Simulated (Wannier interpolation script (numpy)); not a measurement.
# Fe: anomalous Hall effect against filling

Fe, cubic, space group Im3̄m (No. 229); a = 2.886 Å. The ferromagnetic state has a spin moment of 2.31 μB an atom. Bands with spin–orbit coupling from PBEsol in Quantum ESPRESSO were turned into Wannier functions on 7 × 7 × 7 k-points and interpolated to 105 × 105 × 105 for the sum, with Fermi occupations at 300 K. Moments lie along a cube edge. The conductivity is counted along the magnetisation, which points against the majority spins.

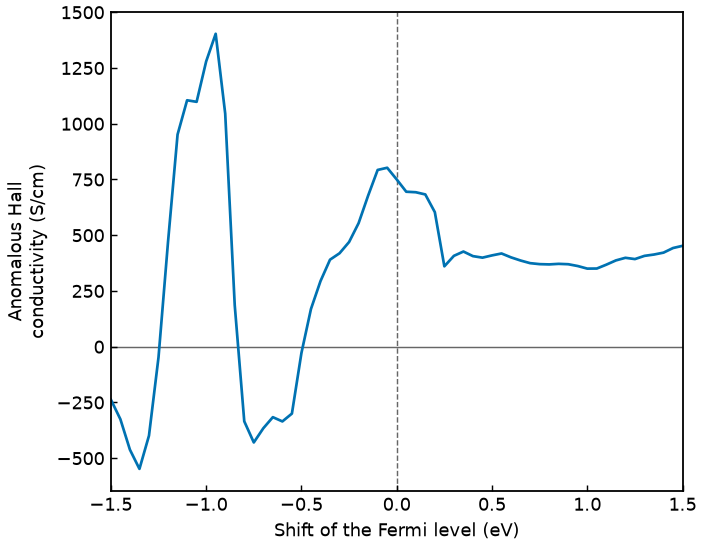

At the Fermi level the anomalous Hall conductivity is 750 S/cm. Within 0.1 eV to either side it lies between 693 and 803 S/cm. The sign changes at about −1.25, −0.85 and −0.50 eV. The curve lies farthest from zero at −0.95 eV, with 1400 S/cm. Other potentials or Wannier functions can move such values by a tenth or more. Small kinks in the curve can come from the finite mesh. About 1030 S/cm is measured for bulk iron, as quoted by X. Wang and co-workers, arXiv:0708.0858 (2007), who compute 753 S/cm with moments along a cube edge. The value here has the measured sign and is 0.7 times the measured size. The bands are held fixed while the Fermi level moves. The sum holds the intrinsic contribution only, without scattering.

Measured cost of this study's runs, whether or not they are used above (PBEsol, spin-orbit, Fe, 1 atom, cutoff 1047.6 eV), on shared hosts:

| program | run | k-mesh | hardware | wall time |
| --- | --- | --- | --- | --- |
| Quantum ESPRESSO's pw.x | SCF | 10×10×10 | 2 MPI ranks of Arm Neoverse V2 | 53 s |
| Quantum ESPRESSO's pw.x | states at fixed density | 7×7×7 | 2 MPI ranks of Arm Neoverse V2 | 2.5 min |
| Wannier interpolation script | sums over meshes up to 105×105×105 | 7×7×7 | 2 threads of Arm Neoverse V2 | 52 s |

Each time is that of one step. Some steps read the files of earlier runs, which need not all be listed here.
